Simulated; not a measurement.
# Bands of BAs along high-symmetry lines, by element

BAs, cubic, space group F4̄3m (No. 216); a = 4.777 Å. A PBEsol calculation by the program (a plane-wave cutoff of 420 eV and 14 × 14 × 14 k-points). The size of the dots shows how much of each state lies on each element, as shares of the weight projected on atoms.

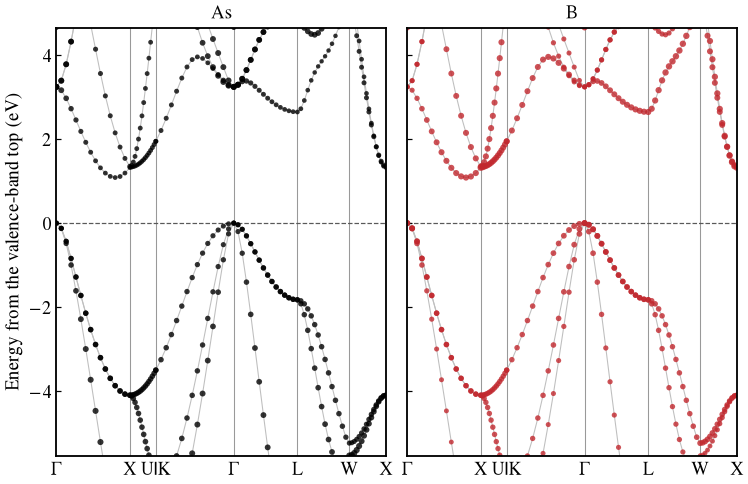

At the valence-band top, at Γ, 58 % of the weight lies on B and 42 % on As. At the conduction-band bottom, between X and Γ (about 20 % of the way from X), 63 % of the weight lies on B and 37 % on As. Along this path the valence-band top lies at Γ and the conduction-band bottom between X and Γ (about 20 % of the way from X). That makes an indirect gap of 1.08 eV. Vertical transitions start at 3.24 eV, at Γ. Gaps from PBEsol tend to fall short of measured ones, often by a third or more. Spin–orbit coupling isn't included.

Measured cost: 4.2 s on 2 threads of Intel Xeon 6975P-C (Granite Rapids), shared host (SCF, bands and DOS, PBEsol, BAs, 2 atoms, k-mesh 14×14×14, cutoff 420 eV, dense mesh 24×24×24).
